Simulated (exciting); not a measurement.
Consider MgF2, space group Pa-3.

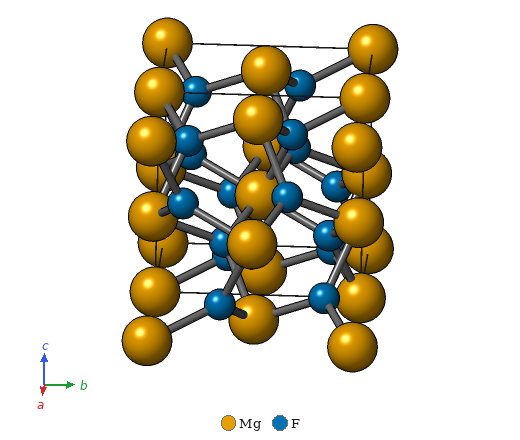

The structure (magnesium orange, fluorine blue). Bonds to atoms that aren't drawn are left out. 2×1×1 cells are drawn. Some periodic images of atoms are drawn too.

```cif
data_structure
_symmetry_space_group_name_H-M 'P 1'
_symmetry_Int_Tables_number 1
_cell_length_a 4.7615
_cell_length_b 4.7615
_cell_length_c 4.7615
_cell_angle_alpha 90.000
_cell_angle_beta 90.000
_cell_angle_gamma 90.000
_cell_volume 107.95
loop_
_atom_site_label
_atom_site_type_symbol
_atom_site_fract_x
_atom_site_fract_y
_atom_site_fract_z
_atom_site_occupancy
Mg1 Mg 0.00000 0.50000 0.50000 1
Mg2 Mg 0.50000 0.50000 0.00000 1
Mg3 Mg 0.50000 0.00000 0.50000 1
Mg4 Mg 0.00000 0.00000 0.00000 1
F5 F 0.34510 0.15490 0.84510 1
F6 F 0.15490 0.84510 0.34510 1
F7 F 0.84510 0.34510 0.15490 1
F8 F 0.65490 0.65490 0.65490 1
F9 F 0.65490 0.84510 0.15490 1
F10 F 0.84510 0.15490 0.65490 1
F11 F 0.15490 0.65490 0.84510 1
F12 F 0.34510 0.34510 0.34510 1
```

Absorber: atom 5, with 3 Mg at 1.95 Å (trigonal planar, site symmetry 3). Method: exciting, all-electron LAPW+lo, LDA, exchange and screened direct term (singlet BSE), 3×3×3 shifted k points, 37 conduction bands, |G+q| up to 3 bohr⁻¹, full RPA screening with nempty = 68, Lorentzian half width 0.45 eV.

What does the F K spectrum look like, and is there a bound core exciton?

Bound core exciton? Yes on this mesh: the first bright state (over 5 % of the brightest) lies at -0.68 eV from the Kohn–Sham onset and at -1.12 eV from the lowest bare transition of its own mesh; weaker or dark states reach down to -1.77 eV. Maxima (height): 0.5 eV (0.98) and 1.3 eV (1.00).

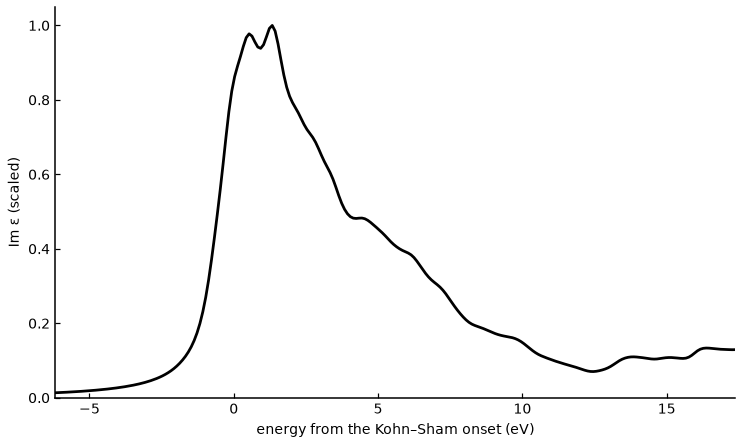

Energy from the Kohn–Sham onset, core level to the lowest empty state found on the meshes used; Im ε in relative units.

With 27 k points the binding energies are rough, and fine structure above the first lines is partly noise of the mesh. The kernel cutoff is low for a compact core orbital, so the effect of exchange is a lower bound. The zero comes from the unshifted 3×3×3 ground-state mesh; it is exact only where the band minimum lies on that mesh. The structure is a published determination, not relaxed.

Wall times in the study that this comes from, which may hold more runs than are used here (exciting, LDA, LAPW, MgF2, 12 atoms, k-mesh 3×3×3), all on 2 MPI ranks of Arm Neoverse V2, shared host:

| run | empty bands | runs | wall time |
| --- | --- | --- | --- |
| SCF | – | 2 | 96 s to 1.8 min each |
| core-level BSE | 37 | 1 | 24 min |

Each time is that of one step. Some steps read the files of earlier runs, which need not all be listed here.

[Banner, clock and machine lines of the logs are left out without a mark of their own.]

[Logs are printed without paths, hosts, clocks, repeated set-up lines and the standing remarks that a program may print on its own settings, such as how far it seeks lower states.]

[Hosts, paths, dates, database ids (printed as entryN), source tags and the programs' standing remarks are cut or masked in the printed files.]
